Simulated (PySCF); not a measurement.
**C8H8: electronic excitations at several levels of theory**

Aim: compute the electronic excitations of C8H8 (`C=Cc1ccccc1`) at several levels, and see how far they spread and what each costs.

The runs use PySCF 2.14.0, with density-fitted response routines of our own; the level of theory stands in each step. All values are computed, except where a source is named. Atoms count from 0, in the outputs and in this text.

**Measured values to compare with.**

From NIST CCCBDB Release 22 (SRD 101), experimental polarizabilities, for the gas: polarisability 14.409 Å³.

The runs below are set against these values where they give the same quantity.

### Step 1. The starting structure

16 atoms, charge 0, multiplicity 1; geometry from: GFN2-xTB.

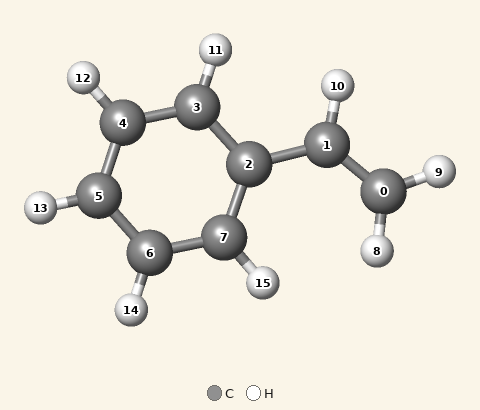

As it starts; carbon grey, hydrogen white, atoms numbered; sticks join atoms by distance.

### Step 2. Geometry optimisation at PBE0-D3(BJ)/def2-SVP

Job settings and geometry (Å):

```
{"job": {"xc": "PBE0", "basis": "def2-SVP", "d3": "d3bj", "grid": 1, "kind": "geom"}, "charge": 0, "multiplicity": 1}
C     -2.512173     0.618321     1.194499
C     -1.786974    -0.316197     0.591626
C     -0.419837    -0.183183     0.101561
C      0.186061    -1.283044    -0.508838
C      1.478532    -1.208695    -0.991171
C      2.196868    -0.030811    -0.872826
C      1.610002     1.069547    -0.269136
C      0.317436     0.996571     0.212044
H     -2.142350     1.610501     1.389399
H     -3.519202     0.421019     1.520901
H     -2.226609    -1.293606     0.429765
H     -0.368252    -2.206574    -0.604277
H      1.928677    -2.071332    -1.460824
H      3.207657     0.030009    -1.248519
H      2.164907     1.991736    -0.173900
H     -0.122343     1.864682     0.678283
```

On the command line:

```console
$ OMP_NUM_THREADS=1 python probes_run.py task.json out
```

The driver reads the jobs from task.json and runs them one after another.

What it wrote:

```text
step   0  E = -309.06413499  max force = 0.010971
step   1  E = -309.06584886  max force = 0.001635
step   2  E = -309.06585854  max force = 0.000412
optimisation converged
```

It took 28 s on 1 thread of Arm Neoverse V1, shared host; peak memory 0.6 GiB.

Relaxation path:

| step | energy from step 0 (eV) | largest force component (eV/Å) |
| --- | --- | --- |
| 0 | 0.0000 | 0.5642 |
| 1 | -0.0466 | 0.0841 |
| 2 | -0.0469 | 0.0212 |

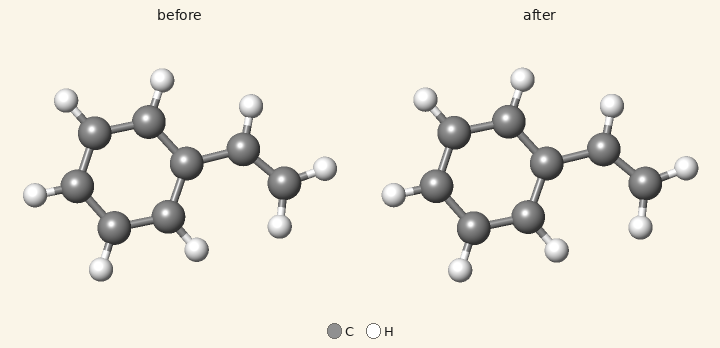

The geometry before (left) and after (right).

Distances of close pairs at the start and the end, largest changes first:

| bond | before (Å) | after (Å) | change (Å) |
| --- | --- | --- | --- |
| C0–H8 | 1.077 | 1.093 | +0.017 |
| C0–H9 | 1.077 | 1.092 | +0.015 |
| C7–H15 | 1.079 | 1.092 | +0.013 |
| C5–H13 | 1.080 | 1.093 | +0.012 |
| C1–H10 | 1.084 | 1.096 | +0.012 |
| C6–H14 | 1.080 | 1.093 | +0.012 |
| C3–H11 | 1.081 | 1.094 | +0.012 |
| C4–H12 | 1.080 | 1.093 | +0.012 |

The next job starts from the end point, and lists it.

| at the end point | value |
| --- | --- |
| point group (found at 0.08 Å tolerance) | Cs |
| rotational constants (GHz, main isotopes) | 5.180, 1.543, 1.189 |
| dipole moment (D) | 0.15 |

### Step 3. Excited states and response: B3LYP/def2-SVPD

Job settings and geometry (Å):

```
{"job": {"kind": "uv", "xc": "B3LYP", "basis": "def2-SVPD", "ip": true}, "charge": 0, "multiplicity": 1}
C     -2.653941     0.622109     1.244323
C     -1.920066    -0.316142     0.634343
C     -0.543703    -0.187282     0.139250
C      0.061588    -1.293176    -0.476294
C      1.365097    -1.224289    -0.962232
C      2.092437    -0.042503    -0.841574
C      1.504289     1.067839    -0.231784
C      0.203805     0.997265     0.252423
H     -2.277422     1.629455     1.442297
H     -3.674024     0.409181     1.571255
H     -2.372285    -1.301723     0.473599
H     -0.505655    -2.223185    -0.572634
H      1.814594    -2.099540    -1.437415
H      3.115197     0.016726    -1.221111
H      2.067980     1.998872    -0.133940
H     -0.239267     1.875985     0.726060
```

Method: TDDFT B3LYP/def2-SVPD, vertical, gas phase, core orbitals frozen in the response.

What it wrote:

```text
coarse grid: 13648 points
cycle   1  E = -309.3320556708  dE =  1.043e+00  |g| = 3.947e-01  |ddm| = 2.583e+01
cycle   2  E = -309.3259032082  dE =  6.152e-03  |g| = 4.317e-01  |ddm| = 7.317e+00
cycle   3  E = -309.3788075016  dE = -5.290e-02  |g| = 3.109e-02  |ddm| = 2.902e+00
cycle   4  E = -309.3788901261  dE = -8.262e-05  |g| = 2.397e-02  |ddm| = 2.783e-01
cycle   5  E = -309.3790365314  dE = -1.464e-04  |g| = 8.019e-03  |ddm| = 9.186e-02
cycle   6  E = -309.3790539529  dE = -1.742e-05  |g| = 2.540e-03  |ddm| = 3.166e-02
cycle   7  E = -309.3790556929  dE = -1.740e-06  |g| = 3.458e-04  |ddm| = 9.391e-03
final grid: 132640 points
cycle   8  E = -309.4432820308  dE = -4.578e-05  |g| = 4.925e-03  |ddm| = 3.691e-01
cycle   9  E = -309.4432806778  dE =  1.353e-06  |g| = 5.458e-03  |ddm| = 8.046e-02
cycle  10  E = -309.4432890327  dE = -8.355e-06  |g| = 3.458e-04  |ddm| = 3.760e-02
cycle  11  E = -309.4432890512  dE = -1.847e-08  |g| = 2.051e-04  |ddm| = 2.079e-03
cycle  12  E = -309.4432890616  dE = -1.033e-08  |g| = 7.339e-05  |ddm| = 9.919e-04
cycle  13  E = -309.4432890629  dE = -1.358e-09  |g| = 2.517e-05  |ddm| = 2.939e-04
cycle  14  E = -309.4432890631  dE = -1.647e-10  |g| = 3.264e-06  |ddm| = 9.636e-05
converged SCF energy = -309.4432890631

Static polarisability (au): isotropic 98.500, principal 55.078 97.777 142.644

Singlet excitations
state   eV       nm        f      main configurations
  1   4.7701    259.9   0.10182   H->L+1 0.36, H->L 0.32, H-1->L 0.29
  2   4.9311    251.4   0.25812   H->L 0.63, H-1->L 0.25, H->L+1 0.10
  3   5.8011    213.7   0.22598   H->L+1 0.49, H-1->L 0.40
  4   6.1939    200.2   0.00818   H->L+2 0.98
  5   6.3663    194.8   0.07364   H-2->L 0.63, H->L+4 0.18, H-1->L+1 0.17
  6   6.4727    191.5   0.31095   H-1->L+1 0.61, H->L+4 0.31
  7   6.5902    188.1   0.00063   H->L+3 0.95
  8   6.6838    185.5   0.00038   H->L+5 0.94
  9   6.8507    181.0   0.00013   H-3->L 0.98
 10   6.9197    179.2   0.00005   H-1->L+2 0.94

Triplet excitations (Tamm-Dancoff, eV): 3.1645 4.2807 4.4400 4.6569
Vertical ionisation energy (delta-SCF) = 8.3163 eV
Vertical electron affinity (delta-SCF) = -0.4670 eV
```

Wall time 3 min (1 thread of Arm Neoverse V1, shared host); peak memory 0.89 GiB.

Frontier orbitals and where they lie:

| orbital | eV | atoms |
| --- | --- | --- |
| HOMO−3 | -9.40 | C7 13 %, C2 12 %, C6 11 % |
| HOMO−2 | -8.45 | C1 25 %, C0 17 %, C5 14 % |
| HOMO−1 | -7.17 | C6 21 %, C3 20 %, C7 20 % |
| HOMO | -6.40 | C0 22 %, C1 15 %, C5 15 % |
| LUMO | -1.34 | C0 20 %, C1 15 %, C5 13 % |
| LUMO+1 | -0.50 | C6 21 %, C3 21 %, C4 16 % |
| LUMO+2 | 0.63 | C0 10 %, C1 9 %, C3 8 % |

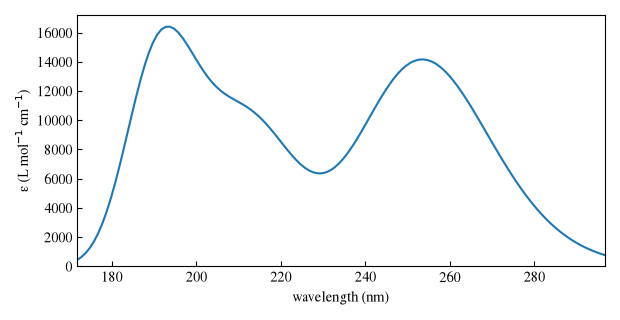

Absorption spectrum: each of the 10 states is a Gaussian band of 0.4 eV half-width at 1/e. Beyond the last state computed it falls off for lack of states.

Ground-state properties from the same run:

| property | computed | measured |
| --- | --- | --- |
| dipole moment (D) | 0.19 | – |
| polarisability (Å³) | 14.60 | 14.41 |
| HOMO–LUMO gap (eV) | 5.06 | – |
| −ε(HOMO) (eV) | 6.40 | – |

Measured: gas; NIST CCCBDB Release 22 (SRD 101), experimental polarizabilities.

### Step 4. Ultraviolet spectrum: PBE0/def2-SVPD

Settings changed since step 3:

```diff
@@ -1,2 +1,2 @@
-{"job": {"kind": "uv", "xc": "B3LYP", "basis": "def2-SVPD", "ip": true}, "charge": 0, "multiplicity": 1}
+{"job": {"kind": "uv", "xc": "PBE0", "basis": "def2-SVPD", "ip": true}, "charge": 0, "multiplicity": 1}
 C     -2.653941     0.622109     1.244323
```

Level: TDDFT PBE0/def2-SVPD, vertical, gas phase, core orbitals frozen in the response.

What it wrote:

```text
coarse grid: 13648 points
cycle   1  E = -308.9787794242  dE =  1.112e+00  |g| = 3.443e-01  |ddm| = 1.823e+01
cycle   2  E = -308.9819357147  dE = -3.156e-03  |g| = 3.427e-01  |ddm| = 5.074e+00
cycle   3  E = -309.0146980918  dE = -3.276e-02  |g| = 2.645e-02  |ddm| = 1.969e+00
cycle   4  E = -309.0147424448  dE = -4.435e-05  |g| = 2.198e-02  |ddm| = 2.377e-01
cycle   5  E = -309.0148693149  dE = -1.269e-04  |g| = 6.245e-03  |ddm| = 7.775e-02
cycle   6  E = -309.0148795990  dE = -1.028e-05  |g| = 1.853e-03  |ddm| = 2.439e-02
cycle   7  E = -309.0148805294  dE = -9.305e-07  |g| = 2.550e-04  |ddm| = 6.267e-03
final grid: 132640 points
cycle   8  E = -309.0624418148  dE = -3.825e-05  |g| = 6.843e-03  |ddm| = 3.792e-01
cycle   9  E = -309.0624416121  dE =  2.027e-07  |g| = 6.997e-03  |ddm| = 9.980e-02
cycle  10  E = -309.0624553921  dE = -1.378e-05  |g| = 5.143e-04  |ddm| = 4.327e-02
cycle  11  E = -309.0624554402  dE = -4.806e-08  |g| = 2.678e-04  |ddm| = 3.215e-03
cycle  12  E = -309.0624554585  dE = -1.835e-08  |g| = 7.539e-05  |ddm| = 8.828e-04
cycle  13  E = -309.0624554599  dE = -1.320e-09  |g| = 2.863e-05  |ddm| = 3.255e-04
cycle  14  E = -309.0624554601  dE = -2.267e-10  |g| = 5.488e-06  |ddm| = 1.115e-04
converged SCF energy = -309.0624554601

Static polarisability (au): isotropic 97.394, principal 54.682 96.732 140.769

Singlet excitations
state   eV       nm        f      main configurations
  1   4.8790    254.1   0.11833   H->L 0.35, H->L+1 0.35, H-1->L 0.28
  2   5.0384    246.1   0.25600   H->L 0.60, H-1->L 0.27, H->L+1 0.12
  3   5.9616    208.0   0.23883   H->L+1 0.50, H-1->L 0.41
  4   6.4820    191.3   0.00867   H->L+2 0.97
  5   6.5292    189.9   0.27270   H-1->L+1 0.57, H-2->L 0.37
  6   6.6431    186.6   0.12434   H->L+3 0.47, H-2->L 0.29, H-1->L+1 0.22
  7   6.8793    180.2   0.00035   H->L+4 0.77, H-3->L 0.18
  8   6.9305    178.9   0.00041   H-3->L 0.80, H->L+4 0.18
  9   6.9916    177.3   0.00028   H->L+5 0.93
 10   7.1508    173.4   0.00052   H-4->L 0.97

Triplet excitations (Tamm-Dancoff, eV): 3.1270 4.3096 4.4201 4.7251
Vertical ionisation energy (delta-SCF) = 8.3369 eV
```

Run time: 1.8 min. Hardware: 1 thread of Arm Neoverse V1, shared host; peak memory 0.94 GiB.

In short: HOMO -6.61 eV, LUMO -1.17 eV; lowest singlet 4.88 eV.

### Step 5. Excited states and response: BHandHLYP/def2-SVPD

Settings changed since step 4:

```diff
@@ -1,2 +1,2 @@
-{"job": {"kind": "uv", "xc": "PBE0", "basis": "def2-SVPD", "ip": true}, "charge": 0, "multiplicity": 1}
+{"job": {"kind": "uv", "xc": "BHandHLYP", "basis": "def2-SVPD", "ip": true}, "charge": 0, "multiplicity": 1}
 C     -2.653941     0.622109     1.244323
```

Level: TDDFT BHandHLYP/def2-SVPD, vertical, gas phase, core orbitals frozen in the response.

What it wrote:

```text
coarse grid: 13648 points
cycle   1  E = -309.1620216323  dE =  1.425e+00  |g| = 3.058e-01  |ddm| = 1.875e+01
cycle   2  E = -309.1885191651  dE = -2.650e-02  |g| = 1.559e-01  |ddm| = 4.281e+00
cycle   3  E = -309.1945629531  dE = -6.044e-03  |g| = 5.392e-02  |ddm| = 1.004e+00
cycle   4  E = -309.1952578467  dE = -6.949e-04  |g| = 1.944e-02  |ddm| = 4.096e-01
cycle   5  E = -309.1953624099  dE = -1.046e-04  |g| = 2.475e-03  |ddm| = 7.700e-02
cycle   6  E = -309.1953639580  dE = -1.548e-06  |g| = 1.089e-03  |ddm| = 1.220e-02
final grid: 132640 points
cycle   7  E = -309.2387035323  dE = -2.137e-05  |g| = 2.796e-03  |ddm| = 2.093e-01
cycle   8  E = -309.2387040916  dE = -5.593e-07  |g| = 2.491e-03  |ddm| = 3.454e-02
cycle   9  E = -309.2387057746  dE = -1.683e-06  |g| = 3.887e-04  |ddm| = 1.472e-02
cycle  10  E = -309.2387058092  dE = -3.455e-08  |g| = 1.689e-04  |ddm| = 1.595e-03
cycle  11  E = -309.2387058170  dE = -7.875e-09  |g| = 3.314e-05  |ddm| = 6.652e-04
cycle  12  E = -309.2387058173  dE = -2.999e-10  |g| = 7.752e-06  |ddm| = 1.616e-04
converged SCF energy = -309.2387058173

Static polarisability (au): isotropic 96.244, principal 54.590 95.831 138.312

Singlet excitations
state   eV       nm        f      main configurations
  1   5.0605    245.0   0.28268   H->L 0.77, H->L+1 0.12
  2   5.2436    236.4   0.08769   H-1->L 0.44, H->L+1 0.35, H->L 0.17
  3   6.3775    194.4   0.27136   H->L+1 0.49, H-1->L 0.43
  4   6.5770    188.5   0.01118   H->L+2 0.93
  5   6.6287    187.0   0.52428   H-1->L+1 0.75, H-2->L 0.09
  6   7.0144    176.8   0.00064   H->L+3 0.77, H->L+4 0.11
  7   7.0986    174.7   0.00000   H->L+4 0.76, H->L+3 0.13
  8   7.3229    169.3   0.00003   H-1->L+2 0.79, H-1->L+4 0.09
  9   7.3819    168.0   0.01480   H-2->L 0.64, H->L+5 0.33
 10   7.6468    162.1   0.00098   H-3->L 0.88

Triplet excitations (Tamm-Dancoff, eV): 3.1082 4.3234 4.5372 4.9252
Vertical ionisation energy (delta-SCF) = 8.1827 eV
```

It took 2 min on 1 thread of Arm Neoverse V1, shared host; peak memory 0.95 GiB.

In short: HOMO -7.33 eV, LUMO -0.16 eV; lowest singlet 5.06 eV.

(Part 1 of 2 ends here.)
